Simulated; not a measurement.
**CO2 (Pa-3): G0W0 under other settings**

A base run on CO2 (Pa-3), then changed inputs.

Method: G0W0 on PBE, plane waves, PAW; PAW set soft_1.

### Step 1. Set-up

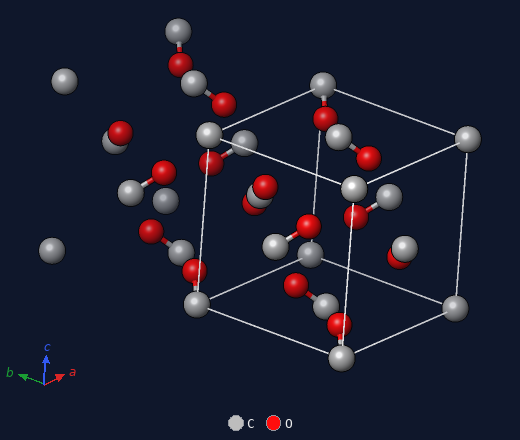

The starting structure, seen from a free direction (carbon light grey, oxygen red). 1×2×1 cells are drawn. Bonds to atoms that aren't drawn are left out. Some periodic images of atoms are drawn too.

As a file:

```cif
data_structure
_symmetry_space_group_name_H-M 'Pa-3'
_symmetry_Int_Tables_number 205
_cell_length_a 5.4971
_cell_length_b 5.4971
_cell_length_c 5.4971
_cell_angle_alpha 90.000
_cell_angle_beta 90.000
_cell_angle_gamma 90.000
_cell_volume 166.11
loop_
_atom_site_label
_atom_site_type_symbol
_atom_site_symmetry_multiplicity
_atom_site_Wyckoff_symbol
_atom_site_fract_x
_atom_site_fract_y
_atom_site_fract_z
_atom_site_occupancy
C1 C 4 a 0.00000 0.00000 0.00000 1
O1 O 8 c 0.12254 0.12254 0.12254 1
```

The cell and positions are those that the Materials Project relaxed with its own functionals (PBE, PBE+U or r2SCAN), kept fixed.

### Step 2. The base run: 2×2×2 mesh, 377 empty bands, screening to 100 eV, PAW set soft_1 files

Now the one-shot GW correction: screening in the RPA, then the self-energy of the levels asked for. This step takes PAW set soft_1 files.

Input file input.yaml:

```yaml
crystal:
  lattice:
    - [5.49707328, 0.0, 0.0]
    - [0.0, 5.49707328, 0.0]
    - [0.0, 0.0, 5.49707328]
  atoms:
    - { symbol: C, position: [0.0, 0.0, 0.0] }
    - { symbol: C, position: [0.5, 0.0, 0.5] }
    - { symbol: C, position: [0.5, 0.5, 0.0] }
    - { symbol: C, position: [0.0, 0.5, 0.5] }
    - { symbol: O, position: [0.12253698, 0.12253698, 0.12253698] }
    - { symbol: O, position: [0.37746302, 0.87746302, 0.62253698] }
    - { symbol: O, position: [0.62253698, 0.37746302, 0.87746302] }
    - { symbol: O, position: [0.87746302, 0.62253698, 0.37746302] }
    - { symbol: O, position: [0.87746302, 0.87746302, 0.87746302] }
    - { symbol: O, position: [0.62253698, 0.12253698, 0.37746302] }
    - { symbol: O, position: [0.37746302, 0.62253698, 0.12253698] }
    - { symbol: O, position: [0.12253698, 0.37746302, 0.62253698] }
kpoints:
  mp_grid: { grid: [2, 2, 2] }
hamiltonian:
  xc: pbe
  pseudopotentials: { kind: paw, paw: { folder: soft_1 } }
scf:
  occupations: { method: fixed }
gw:
  n_empty_bands: 377
  ecut_chi: 100
  qp_bands: [v4, c4]
  qp_kpoints: band_edges
  screening: { model: contour_deformation }
```

The run is started by

```
$ dft run input.yaml --threads 4 --pin off --max-ram 138240MiB --backend cuda --events-out ev --progress --plain --runs-dir out --devices 1 --max-vram 26GiB
```

Numbers of over 12 decimals in the logs are rounded to 6 here.

What it wrote:

```text
GPUs: using 1 of 1 available (devices: 1).
Engine: dft, x86_64-unknown-linux-gnu
Pseudopotentials: kind: paw
Pseudopotential: C, paw, valence charge 4, recommended cutoff 420 eV (normal), soft_1/C.paw
Pseudopotential: O, paw, valence charge 6, recommended cutoff 420 eV (normal), soft_1/O.paw
Functional definition: PBE
  parameter kappa = 0.804
  parameter beta = 0.066725
  exchange = pbe_x(kappa = kappa, mu = beta*pi^2/3)
  correlation = pbe_c(beta = beta)
device memory: the entry about to start is reckoned to put 3.1 GiB on a device that reports 60.3 GiB free (of which the cap on the GPU budget leaves the run 26.0 GiB)
GPU FFT provider: cuFFT
GPU libraries: cuBLAS 13.8.2, cuFFT 12.4.0, cuSOLVER 12.3.4
Crystal: 12 atoms, lattice volume = 166.110 Å³
Basis set: ecut = 420 eV, 3239 PW (Γ)
Bands: 44, of which v1, the nominal top of the filled ones, is band 32 counted from 1 (31 counted from 0)
Symmetry: 24 space group operations
Space group: Pa-3 (ITA 205), of the structure as read, at distance tolerance 5.5e-5 Å
k-points: 4 of 8
Non-local potential: C, projectors of the file, l = 0: 2, l = 1: 2, l = 2: 1
Non-local potential: O, projectors of the file, l = 0: 2, l = 1: 2, l = 2: 1
PAW form: soft (Blöchl's): semilocal exchange-correlation on the pseudo side does not see the compensation charge
PAW one-centre angular grid: C, 110 points (default); XC on 64 Gauss nodes
PAW one-centre angular grid: O, 110 points (default); XC on 64 Gauss nodes
Initial density: superposition of atomic densities (chi_scale 0.1, normalization cell, long waves kept (reshape's long-wave potential 0.02 eV rms))
Initial wavefunctions: pseudopotential atomic-orbital guess
GPU buffer pool allocated for 64000 grid points (all kernels)
GPU transforms: local potential and band sums: pruned to the plane-wave sphere, on 40×40×40
Functional: x = pbe(κ = 0.804, μ = 0.219515), c = pbe(β = 0.066725)
SCF iter   1: F=—  HF=-5543.038948 eV  |F-HF|=—  |Δ(HF+E_count)|=         —  Δρ=1.00e-1  dr2=1.20e1  ethr=3.10e-3  ⟨swp⟩=4.2  Hψ=617  notcnv=0  defer=21
preconditioner: auto → Resta (q_TF=auto, 2.327 Å⁻¹)  ε∞=2.9  [insulator: Δε(μ)=7.892 eV  Ē_g=16.635 eV  n_scr=32 (ndim 8)  ℏωp=23.0 eV  f_vac=0.064  ε∞_Penn≈2.9]
SCF iter   2: F=—  HF=-5539.931956 eV  |F-HF|=—  |Δ(HF+E_count)|=    3.11e0  Δρ=4.22e-2  dr2=1.60e0  ethr=3.10e-3  ⟨swp⟩=3.0  Hψ=378  notcnv=0  defer=27
SCF iter   3: F=—  HF=-5539.569099 eV  |F-HF|=—  |Δ(HF+E_count)|=   3.63e-1  Δρ=1.69e-2  dr2=3.48e-1  ethr=2.50e-3  ⟨swp⟩=2.2  Hψ=273  notcnv=0  defer=26
SCF iter   4: F=—  HF=-5539.514932 eV  |F-HF|=—  |Δ(HF+E_count)|=   5.42e-2  Δρ=4.24e-3  dr2=1.35e-2  ethr=5.43e-4  ⟨swp⟩=2.2  Hψ=302  notcnv=0  defer=34
[...]
NSCF: frozen V_eff on 4 k-points
G₀W₀ screening: q 1/4
[... further progress lines ...]
SCF converged after 8 iterations
Free energy (F): -5539.521743 eV
Harris-Foulkes:  -5539.521743 eV  (|F-HF|=4.72e-9)
Internal energy: -5539.521743 eV  (E = F + TS)
E sigma→0 (E₀):  -5539.521743 eV
Fermi energy:    -1.652434 eV
--- Per-component energies (eV) ---
  E_band       = -568.666331
  E_kinetic    = 1681.072949
  E_local      = -4595.341505  (includes V_loc(G=0)·N_el)
  E_nonlocal   = 519.619979
  E_hartree    = 1573.012233
  E_xc         = -744.552333
  E_vxc        = -939.597522  (∫ρ·V_xc dr)
  E_paw        = -1703.663353  (= ΣΔE_a)
  E_vpaw       = -380.462503  (= ΣTr[D̂ρ^β])
  E_aug_tail   = 0.006180  (compensation charges beyond the density's cutoff)
  E_ewald      = -2269.675893
  E_smearing   = -0.000000  (= −TS)
  E_closure    = -0.000000  (closes the sum)
  Σ components = -5539.521743   (vs F -5539.521743, Δ=0.00e0)
--- Band table (eV) ---
  k-point 0: bands = [... 28 lower, -1.8780, -1.8780, -1.6524, -1.6524, 5.2187, 6.3073, 6.3073, 6.3073, ... 8 higher]
  k-point 1: bands = [... 28 lower, -1.9944, -1.9944, -1.7345, -1.7345, 6.2460, 6.2460, 6.5003, 6.5003, ... 8 higher]
  k-point 2: bands = [... 28 lower, -1.9627, -1.9627, -1.9627, -1.9627, 6.2455, 6.2455, 6.2455, 6.2455, ... 8 higher]
  k-point 3: bands = [... 28 lower, -2.0138, -2.0138, -2.0138, -2.0138, 6.2345, 6.2345, 6.2345, 6.2345, ... 8 higher]
--- G₀W₀: contour deformation, 5 samples at zero and on the imaginary axis and 0 off it, 8 q-points, 377 empty bands' worth ---
  eigenvalues of the whole cell's RPA ε∞ on this k-mesh (on a slab, of 1 + 4πα/V) = 1.9492, 1.9492, 1.9492; static W/v taken at q = 0 is 0.513030
  bands read: the sum over 409 bands ends inside a degenerate multiplet in 3 slots, whose members it reads at an even weight; the widest, k=2: bands 409 to 412 (counted from 1) at 1/4 each
  gw.qp_kpoints: band_edges: 4 of 4 stored k-points solved, in 1 pass; an edge of the gap read off the rows below is read off those points alone
    ik  band        ε_KS         Σx   Σc(E_QP)       V_xc       Z   E_QP_lin       E_QP  E_QP is
     0    29     -1.8780   -25.8760     3.3898   -20.4142  0.8182    -3.9823    -3.9499  root
     0    30     -1.8780   -25.8760     3.3898   -20.4142  0.8182    -3.9823    -3.9499  root
     0    31     -1.6524   -26.2247     3.3681   -20.8407  0.8180    -3.6980    -3.6682  root
     0    32     -1.6524   -26.2247     3.3681   -20.8407  0.8180    -3.6980    -3.6682  root
     0    33      5.2187    -6.4686    -3.2584   -11.2590  0.8798     6.7626     6.7507  root
     0    34      6.3073   -11.0059    -3.2010   -17.3055  0.8422     9.4652     9.4059  root
     0    35      6.3073   -11.0059    -3.2010   -17.3055  0.8422     9.4652     9.4059  root
     0    36      6.3073   -11.0059    -3.2010   -17.3055  0.8422     9.4652     9.4059  root
[...]
3    33      6.2345   -10.8974    -3.1843   -17.1563  0.8429     9.3668     9.3091  root
     3    34      6.2345   -10.8974    -3.1843   -17.1563  0.8429     9.3668     9.3091  root
     3    35      6.2345   -10.8974    -3.1843   -17.1563  0.8429     9.3668     9.3091  root
     3    36      6.2345   -10.8974    -3.1843   -17.1563  0.8429     9.3668     9.3091  root
```

The job ended after 8.1 s (1 × NVIDIA H100 80GB HBM3 (shared by 3 runs) with 4 threads of AMD EPYC 7R13 (Zen 3), shared host; peak memory 1.1 GiB; 8.7 s of CPU time).

Reading the cycles: dr2 is the Hartree energy of the density residual (eV), the measure of convergence; HF is the Harris–Foulkes estimate of the energy, which meets the free energy F at convergence.

This step gave:

- bands summed: 409
- RPA ε∞ on this mesh (eigenvalues): 1.949, 1.949, 1.949
- plane waves in the screening matrix: 389
- q-points in the mesh: 8
- G0W0 gap on the mesh: 10.42 eV
- k of the valence top: 0, 0, 0
- k of the conduction bottom: 0, 0, 0
- starting gap on the mesh: 6.871 eV
- Z at the valence top: 0.8180
- Z at the conduction bottom: 0.8798
- least direct G0W0 gap on the computed points: 10.42 eV

The gap on the mesh goes from 6.87 eV to 10.42 eV, a correction of +3.55 eV. Between the two edge states, bare exchange in place of the xc potential would open the gap by 10.17 eV, and correlation takes back 6.63 eV.

### Step 3. Variant: potentials

Other atomic data (norm-conserving) test the pseudisation: the cutoff goes from 420 to 1240 eV, with the same valence electrons.

This step: G0W0 on PBE, plane waves, norm-conserving pseudopotentials.

Edit input.yaml of step 2 so:

```diff
@@ -22,3 +22,3 @@
   xc: pbe
-  pseudopotentials: { kind: paw, paw: { folder: soft_1 } }
+  pseudopotentials: { kind: nc }
 scf:
```

What it wrote:

```text
GPUs: using 1 of 1 available (devices: 1).
[...]
GPU FFT provider: cuFFT
GPU libraries: cuBLAS 13.8.2, cuFFT 12.4.0, cuSOLVER 12.3.4
Crystal: 12 atoms, lattice volume = 166.110 Å³
Basis set: ecut = 1240 eV, 16519 PW (Γ)
Bands: 44, of which v1, the nominal top of the filled ones, is band 32 counted from 1 (31 counted from 0)
[... 1 set-up line as in the run before ...]
[...]
k-points: 4 of 8
[...]
GPU buffer pool allocated for 262144 grid points (all kernels)
[...]
SCF iter   1: F=—  HF=-4370.416056 eV  |F-HF|=—  |Δ(HF+E_count)|=         —  Δρ=1.08e-1  dr2=1.25e1  ethr=3.10e-3  ⟨swp⟩=5.0  Hψ=798  notcnv=0  defer=28
[...]
SCF iter   8: F=-4366.133678 eV  HF=-4366.133678 eV  |F-HF|=1.81e-8  |Δ(HF+E_count)|=   4.39e-7  Δρ=2.45e-6  dr2=6.78e-9  ethr=1.56e-10  ⟨swp⟩=11.8  Hψ=774  notcnv=0
SCF 1 converged in 8 iterations: F = -4366.133678 eV  dr2 = 6.78e-9
[...]
0    29     -1.8843   -25.8852     3.3892   -20.4090  0.8181    -4.0042    -3.9712  root
     0    30     -1.8843   -25.8852     3.3892   -20.4090  0.8181    -4.0042    -3.9712  root
     0    31     -1.6596   -26.2324     3.3671   -20.8341  0.8180    -3.7210    -3.6907  root
     0    32     -1.6596   -26.2324     3.3671   -20.8341  0.8180    -3.7210    -3.6907  root
     0    33      5.2079    -6.5039    -3.2635   -11.3013  0.8796     6.7537     6.7418  root
     0    34      6.3231   -10.9807    -3.2060   -17.2647  0.8423     9.4595     9.4010  root
     0    35      6.3231   -10.9807    -3.2060   -17.2647  0.8423     9.4595     9.4010  root
     0    36      6.3231   -10.9807    -3.2060   -17.2647  0.8423     9.4595     9.4010  root
[...]
3    33      6.2492   -10.8721    -3.1892   -17.1155  0.8430     9.3602     9.3034  root
     3    34      6.2492   -10.8721    -3.1892   -17.1155  0.8430     9.3602     9.3034  root
     3    35      6.2492   -10.8721    -3.1892   -17.1155  0.8430     9.3602     9.3034  root
     3    36      6.2492   -10.8721    -3.1892   -17.1155  0.8430     9.3602     9.3034  root
[key lines of the parts left out:]
SCF converged after 8 iterations
Free energy (F): -4366.133678 eV
Fermi energy:    -1.659568 eV
```

It took 14 s on 1 × NVIDIA H100 80GB HBM3 (shared by 3 runs) with 4 threads; peak memory 1.9 GiB.

The G0W0 gap on the mesh is 10.432 eV.

Against the base:

```csv
setting,base,variant
files,PAW set soft_1,norm-conserving
```

```csv
quantity,variant,base
starting gap on the mesh,6.868,6.871
G0W0 gap on the mesh,10.432,10.419
least direct G0W0 gap on the computed points,10.432,10.419
Z at the valence top,0.818,0.818
Z at the conduction bottom,0.880,0.880
```

### Step 4. Variant: potentials

This step: G0W0 on PBE, plane waves, PAW.

Edit input.yaml of step 3 so:

```diff
@@ -22,3 +22,3 @@
   xc: pbe
-  pseudopotentials: { kind: nc }
+  pseudopotentials: { kind: paw, source: dft }
 scf:
```

What it wrote:

```text
GPUs: using 1 of 1 available (devices: 1).
[...]
GPU FFT provider: cuFFT
GPU libraries: cuBLAS 13.8.2, cuFFT 12.4.0, cuSOLVER 12.3.4
Crystal: 12 atoms, lattice volume = 166.110 Å³
Basis set: ecut = 930 eV, 10779 PW (Γ)
Bands: 44, of which v1, the nominal top of the filled ones, is band 32 counted from 1 (31 counted from 0)
[... 1 set-up line as in the run before ...]
[...]
k-points: 4 of 8
[...]
GPU buffer pool allocated for 262144 grid points (all kernels)
[...]
SCF iter   1: F=—  HF=-5543.698144 eV  |F-HF|=—  |Δ(HF+E_count)|=         —  Δρ=1.05e-1  dr2=1.24e1  ethr=3.10e-3  ⟨swp⟩=4.0  Hψ=748  notcnv=0  defer=32
[...]
SCF iter   8: F=-5539.529670 eV  HF=-5539.529670 eV  |F-HF|=2.31e-8  |Δ(HF+E_count)|=   6.69e-7  Δρ=2.03e-6  dr2=7.03e-9  ethr=1.56e-10  ⟨swp⟩=11.2  Hψ=782  notcnv=0
SCF 1 converged in 8 iterations: F = -5539.529670 eV  dr2 = 7.03e-9
[...]
0    29     -1.8704   -25.8701     3.3814   -20.4040  0.8183    -3.9878    -3.9550  root
     0    30     -1.8704   -25.8701     3.3814   -20.4040  0.8183    -3.9878    -3.9550  root
     0    31     -1.6448   -26.2186     3.3592   -20.8309  0.8181    -3.7034    -3.6733  root
     0    32     -1.6448   -26.2186     3.3592   -20.8309  0.8181    -3.7034    -3.6733  root
     0    33      5.2287    -6.4620    -3.2586   -11.2559  0.8800     6.7759     6.7640  root
     0    34      6.3424   -10.9767    -3.2056   -17.2586  0.8425     9.4769     9.4187  root
     0    35      6.3424   -10.9767    -3.2056   -17.2586  0.8425     9.4769     9.4187  root
     0    36      6.3424   -10.9767    -3.2056   -17.2586  0.8425     9.4769     9.4187  root
[...]
3    33      6.2690   -10.8681    -3.1892   -17.1102  0.8433     9.3785     9.3219  root
     3    34      6.2690   -10.8681    -3.1892   -17.1102  0.8433     9.3785     9.3219  root
     3    35      6.2690   -10.8681    -3.1892   -17.1102  0.8433     9.3785     9.3219  root
     3    36      6.2690   -10.8681    -3.1892   -17.1102  0.8433     9.3785     9.3219  root
[key lines of the parts left out:]
SCF converged after 8 iterations
Free energy (F): -5539.529670 eV
Fermi energy:    -1.644822 eV
```

Elapsed: 8.2 s, on 1 × NVIDIA H100 80GB HBM3 (shared by 3 runs) with 4 threads; peak memory 1.6 GiB.

The G0W0 gap on the mesh is 10.437 eV.

Against the base:

```csv
setting,base,variant
files,PAW set soft_1,hard PAW
```

```csv
quantity,variant,base
starting gap on the mesh,6.874,6.871
G0W0 gap on the mesh,10.437,10.419
least direct G0W0 gap on the computed points,10.437,10.419
Z at the valence top,0.818,0.818
Z at the conduction bottom,0.880,0.880
```

### Step 5. Variant: frequency model

A plasmon pole stands in for the full frequency dependence of the screening; this run shows what that costs in accuracy.

This step: G0W0 on PBE, plane waves, PAW; PAW set soft_1.

Edit input.yaml of step 4 so:

```diff
@@ -22,3 +22,3 @@
   xc: pbe
-  pseudopotentials: { kind: paw, source: dft }
+  pseudopotentials: { kind: paw, paw: { folder: soft_1 } }
 scf:
@@ -30,2 +30,2 @@
   qp_kpoints: band_edges
-  screening: { model: contour_deformation }
+  screening: { model: godby_needs }
```

What it wrote:

```text
GPUs: using 1 of 1 available (devices: 1).
[...]
GPU FFT provider: cuFFT
GPU libraries: cuBLAS 13.8.2, cuFFT 12.4.0, cuSOLVER 12.3.4
Crystal: 12 atoms, lattice volume = 166.110 Å³
Basis set: ecut = 420 eV, 3239 PW (Γ)
Bands: 44, of which v1, the nominal top of the filled ones, is band 32 counted from 1 (31 counted from 0)
[... 1 set-up line as in the run before ...]
[...]
k-points: 4 of 8
[...]
GPU buffer pool allocated for 64000 grid points (all kernels)
[...]
SCF iter   1: F=—  HF=-5543.038948 eV  |F-HF|=—  |Δ(HF+E_count)|=         —  Δρ=1.00e-1  dr2=1.20e1  ethr=3.10e-3  ⟨swp⟩=4.2  Hψ=617  notcnv=0  defer=21
[...]
SCF iter   8: F=-5539.521743 eV  HF=-5539.521743 eV  |F-HF|=4.72e-9  |Δ(HF+E_count)|=   1.37e-7  Δρ=5.57e-6  dr2=3.36e-8  ethr=1.56e-10  ⟨swp⟩=9.2  Hψ=870  notcnv=0
SCF 1 converged in 8 iterations: F = -5539.521743 eV  dr2 = 3.36e-8
[...]
G₀W₀ screening: q 1/4
[...]
0    29     -1.8780   -25.8760     3.4131   -20.4142  0.8254    -3.9408    -3.9266  root
     0    30     -1.8780   -25.8760     3.4131   -20.4142  0.8254    -3.9408    -3.9266  root
     0    31     -1.6524   -26.2247     3.3958   -20.8407  0.8246    -3.6526    -3.6406  root
     0    32     -1.6524   -26.2247     3.3958   -20.8407  0.8246    -3.6526    -3.6406  root
     0    33      5.2187    -6.4686    -3.2445   -11.2590  0.8828     6.7733     6.7646  root
     0    34      6.3073   -11.0059    -3.1197   -17.3055  0.8472     9.5229     9.4872  root
     0    35      6.3073   -11.0059    -3.1197   -17.3055  0.8472     9.5229     9.4872  root
     0    36      6.3073   -11.0059    -3.1197   -17.3055  0.8472     9.5229     9.4872  root
[...]
3    33      6.2345   -10.8974    -3.1048   -17.1563  0.8477     9.4233     9.3885  root
     3    34      6.2345   -10.8974    -3.1048   -17.1563  0.8477     9.4233     9.3885  root
     3    35      6.2345   -10.8974    -3.1048   -17.1563  0.8477     9.4233     9.3885  root
     3    36      6.2345   -10.8974    -3.1048   -17.1563  0.8477     9.4233     9.3885  root
[key lines of the parts left out:]
SCF converged after 8 iterations
Free energy (F): -5539.521743 eV
Fermi energy:    -1.652434 eV
```

Run time: 13 s. Hardware: 1 × NVIDIA H100 80GB HBM3 (shared by 3 runs) with 4 threads; peak memory 1.3 GiB.

The G0W0 gap on the mesh is 10.405 eV.

Against the base:

```csv
setting,base,variant
frequency model,contour deformation,plasmon pole
```

```csv
quantity,variant,base
starting gap on the mesh,6.871,6.871
G0W0 gap on the mesh,10.405,10.419
least direct G0W0 gap on the computed points,10.405,10.419
Z at the valence top,0.825,0.818
Z at the conduction bottom,0.883,0.880
```

### Step 6. Summary of results

| Item | Value |
| --- | --- |
| base | 10.42 eV, 8.1 s |
| potentials | 10.43 eV, 14 s |
| potentials | 10.44 eV, 8.2 s |
| frequency model | 10.41 eV, 13 s |

What this shows: Potentials: the gap moves by +0.01 eV (the plane-wave cutoff goes from 420 to 1240 eV). Potentials: the gap moves by +0.02 eV (the plane-wave cutoff goes from 420 to 930 eV). Frequency model: the gap moves by −0.01 eV. All runs here use a coarse mesh and modest cutoffs; they test settings and are not final values. The 2×2×2 mesh is coarse for this cell (its supercell is 11 Å along the shortest edge). The RPA ε∞ on it, from the PBE start, is 1.95; such meshes misread the long-range screening, most where the gap is narrow.

[Paths, hosts, dates, memory and timing lines, banners, echoed tables and standing remarks are left out of the program output.]

[Logs are printed without paths, hosts, clocks, repeated set-up lines and the standing remarks that a program may print on its own settings, such as how far it seeks lower states.]

[Runs of the session that timed out or met a known fault of the program may be left out.]

[Cells called generated may have been cut or substituted from an entry of the Crystallography Open Database or the Materials Project.]

[Hosts, paths, dates, database ids (printed as entryN), source tags and the programs' standing remarks are cut or masked in the printed files.]
